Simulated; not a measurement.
**Energy of MgO along an even scaling of the cell**

System: MgO (Cm, 8 atoms in the cell).
Method: DFT PBE, scalar-relativistic, plane waves, PAW, PAW set soft_1, no spin polarisation.

The 7 runs differ only in the geometry, by an even scaling of the cell at fixed fractional positions. The structure derives from a Materials Project entry.

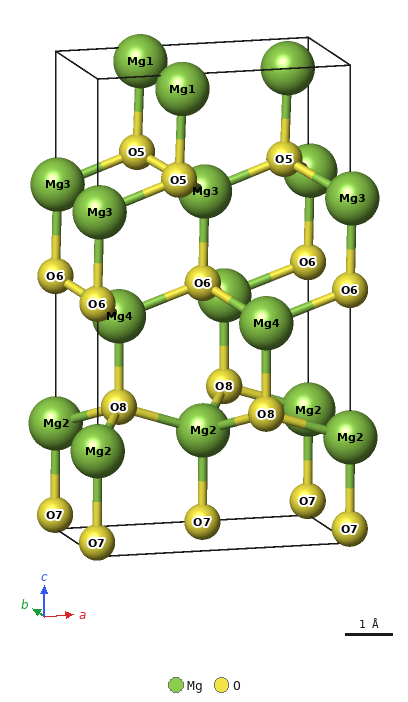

Figure 1. The structure of run 4 (ball-and-stick view of the cell 2 times as large as that of the calculation, set on its symmetry axes, seen slightly off an axis; atoms are numbered from 1 in the order of the input).

## Input of run 4
```yaml
crystal:
  lattice:
    - [3.2805263433, 0.0, 0.0]
    - [-1.6402631717, 2.8410191511, 0.0]
    - [0.0, 0.0, 10.5138967343]
  atoms:
    - { symbol: Mg, position: [0.3353321128, 0.6706642255, 0.9694906392] }
    - { symbol: Mg, position: [-4.47051e-05, -8.94101e-05, 0.2208211786] }
    - { symbol: Mg, position: [0.0075230462, 0.0150460924, 0.7208211786] }
    - { symbol: Mg, position: [0.6672006804, 0.3344013608, 0.4694906392] }
    - { symbol: O, position: [0.3217177833, 0.6434355667, 0.7800420079] }
    - { symbol: O, position: [-0.0011762217, -0.0023524435, 0.5296443544] }
    - { symbol: O, position: [-0.002623778, -0.0052475559, 0.0296443544] }
    - { symbol: O, position: [0.6668737271, 0.3337474541, 0.2800420079] }
basis:
  ecutwfc: 520.0
kpoints:
  mp_grid: { grid: [9, 9, 2] }
hamiltonian:
  xc: pbe
  pseudopotentials: { kind: paw, paw: { folder: soft_1 } }
scf:
  occupations: { method: gaussian, width: 0.05 }
output:
  forces: true
  stress: true
  eigenvalues: true
```

Command:
```bash
dft run input.yaml --threads 2 --pin off --max-ram 4096MiB --backend cpu --events-out ev --progress --plain --runs-dir out
```

Run 5 differs from it as follows:
```diff
-    - [3.2805263433, 0.0, 0.0]
-    - [-1.6402631717, 2.8410191511, 0.0]
-    - [0.0, 0.0, 10.5138967343]
+    - [3.307754712, 0.0, 0.0]
+    - [-1.653877356, 2.86459961, 0.0]
+    - [0.0, 0.0, 10.6011620772]
```

## Results, with one run withheld

| run | volume per atom (Å³) | free energy per atom, from the lowest run given (meV) | pressure (GPa) | gap on the mesh (eV) |
| --- | --- | --- | --- | --- |
| 1 | 11.353 | 28.19 | 10.44 | 3.88 |
| 2 | 11.645 | 12.62 | 6.70 | 3.74 |
| 3 | 11.946 | 3.30 | 3.29 | 3.59 |
| 4 | 12.249 | 0.00 | 0.27 | 3.45 |
| 5 | 12.556 | ? | ? | ? |
| 6 | 12.873 | 9.45 | −4.90 | 3.19 |
| 7 | 13.191 | 21.36 | −7.07 | 3.07 |

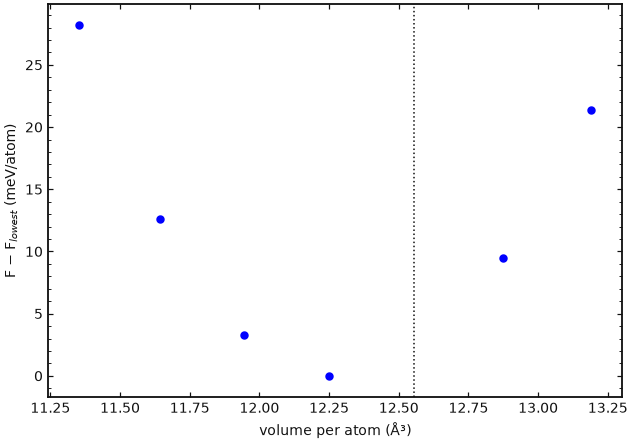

Figure 2. Free energy per atom of the runs given; the dotted line marks run 5.

Estimate the energy of run 5 from the others.

A cubic polynomial in V^(−2/3) (the Birch–Murnaghan form), fitted to the 6 runs given, misses them by under 0.01 meV per atom. With x = V^(−2/3) − 0.18889 Å⁻², it reads F = 0.24624 + 548.62 x + 2.7809e+05 x² + 67761 x³ (meV per atom). At run 5 it gives 2.14 meV per atom, and the run itself gives 2.14. The slope of the fit gives a pressure −dF/dV of −2.44 GPa there, and the run prints −2.44 GPa. The fit has its minimum at 12.277 Å³ per atom, where V d²F/dV² gives 114 GPa. Cell shape and fractional positions are held, so this is the stiffness under even scaling; the relaxed bulk modulus wasn't computed. The gap on the mesh goes, without turning, from 3.88 eV in run 1 to 3.07 eV in run 7; run 5 has 3.32 eV. These are gaps of this functional on this mesh, which can miss the band edges; they aren't the measured gap.

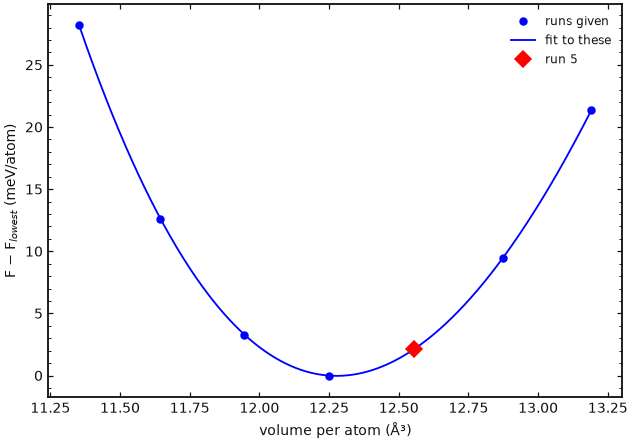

Figure 3. The fit and the withheld run.

## Output, shortened to warnings, some set-up lines, iterations and results (run 5)
```
Basis set: ecut = 520 eV, 2739 PW (Γ), exchange–correlation on 50×50×160 points (8 copies of the dense FFT grid, shifted against one another)
Symmetry: 2 space group operations
k-points: 50 of 162 (time reversal used)
Initial density: superposition of atomic densities (chi_scale 0.1, normalization cell, long waves kept (reshape's long-wave potential 0.00 eV rms))
[...]
SCF iter   1: F=—  HF=-9976.355889 eV  |F-HF|=—  |Δ(HF+E_count)|=         —  Δρ=6.76e-2  dr2=3.72e0  ethr=3.10e-3  ⟨swp⟩=6.3  Hψ=8973  notcnv=0
SCF iter   2: F=—  HF=-9975.818489 eV  |F-HF|=—  |Δ(HF+E_count)|=   5.37e-1  Δρ=3.54e-2  dr2=1.25e0  ethr=3.10e-3  ⟨swp⟩=2.2  Hψ=3829  notcnv=0  defer=187
SCF iter   3: F=—  HF=-9975.782857 eV  |F-HF|=—  |Δ(HF+E_count)|=   3.56e-2  Δρ=6.07e-3  dr2=5.14e-2  ethr=1.96e-3  ⟨swp⟩=3.0  Hψ=3426  notcnv=0  defer=187
SCF iter   4: F=—  HF=-9975.796750 eV  |F-HF|=—  |Δ(HF+E_count)|=   1.39e-2  Δρ=1.45e-3  dr2=1.68e-3  ethr=8.03e-5  ⟨swp⟩=2.0  Hψ=2626  notcnv=0  defer=187
SCF iter   5: F=—  HF=-9975.799788 eV  |F-HF|=—  |Δ(HF+E_count)|=   3.04e-3  Δρ=2.43e-4  dr2=4.34e-5  ethr=2.63e-6  ⟨swp⟩=2.0  Hψ=2826  notcnv=0  defer=87
SCF iter   6: F=—  HF=-9975.800139 eV  |F-HF|=—  |Δ(HF+E_count)|=   3.51e-4  Δρ=7.90e-5  dr2=4.25e-6  ethr=6.78e-8  ⟨swp⟩=2.0  Hψ=2700  notcnv=0  defer=87
SCF iter   7: F=—  HF=-9975.800147 eV  |F-HF|=—  |Δ(HF+E_count)|=   7.56e-6  Δρ=1.33e-5  dr2=1.86e-7  ethr=6.64e-9  ⟨swp⟩=2.0  Hψ=2608  notcnv=0  defer=87
SCF iter   8: F=-9975.800147 eV  HF=-9975.800147 eV  |F-HF|=2.69e-9  |Δ(HF+E_count)|=   3.29e-7  Δρ=4.09e-6  dr2=1.24e-8  ethr=1.56e-10  ⟨swp⟩=9.9  Hψ=8599  notcnv=0
SCF 1 converged in 8 iterations: F = -9975.800147 eV  dr2 = 1.24e-8
SCF converged after 8 iterations
Free energy (F): -9975.800147 eV
Harris-Foulkes:  -9975.800147 eV  (|F-HF|=2.69e-9)
Internal energy: -9975.800147 eV  (E = F + TS)
E sigma→0 (E₀):  -9975.800147 eV
Fermi energy:    5.882157 eV
--- Per-component energies (eV) ---
  E_band       = -1381.589687
  E_kinetic    = 962.382422
  E_local      = -7961.759240  (includes V_loc(G=0)·N_el)
  E_nonlocal   = 988.426576
  E_hartree    = 2740.820480
  E_xc         = -397.965959
  E_vxc        = -509.316913  (∫ρ·V_xc dr)
  E_paw        = -1852.998384  (= ΣΔE_a)
  E_vpaw       = -342.963999  (= ΣTr[D̂ρ^β])
  E_aug_tail   = 0.000887  (compensation charges beyond the density's cutoff)
  E_ewald      = -4454.706928
  E_smearing   = -0.000000  (= −TS)
  E_closure    = -0.000000  (closes the sum)
  Σ components = -9975.800147   (vs F -9975.800147, Δ=0.00e0)
--- Forces (eV/Å), atoms counted from 1 ---
  atom   1  Mg     0.00000000    -0.21963074    -0.02465813
  atom   2  Mg     0.00000000     0.00351200    -0.00406948
  atom   3  Mg     0.00000000    -1.03263440    -0.11369203
  atom   4  Mg     0.00000000    -0.06065234    -0.01137945
  atom   5  O      0.00000000     1.05103703     0.12715506
  atom   6  O      0.00000000     0.09119544     0.00616456
  atom   7  O      0.00000000     0.18249137     0.00885210
  atom   8  O      0.00000000    -0.01532866     0.01172910
  max |Σ_I F_I| component: 1.02e-4 eV/Å
--- Stress (GPa, compression-positive) ---
       -3.429468       0.000000       0.000000
        0.000000      -1.364497       0.929551
        0.000000       0.929551      -2.536841
  P = ⅓ Tr σ = -2.4436 GPa (-24.436 kbar)
```

Timing: 7 timed runs behind this (PBE single point; inputs of 8 atoms) took 19 to 22 s of wall time each (median 20 s), on 2 threads of Arm Neoverse N1. The hosts were shared, so the times are rough. The program was a development build.
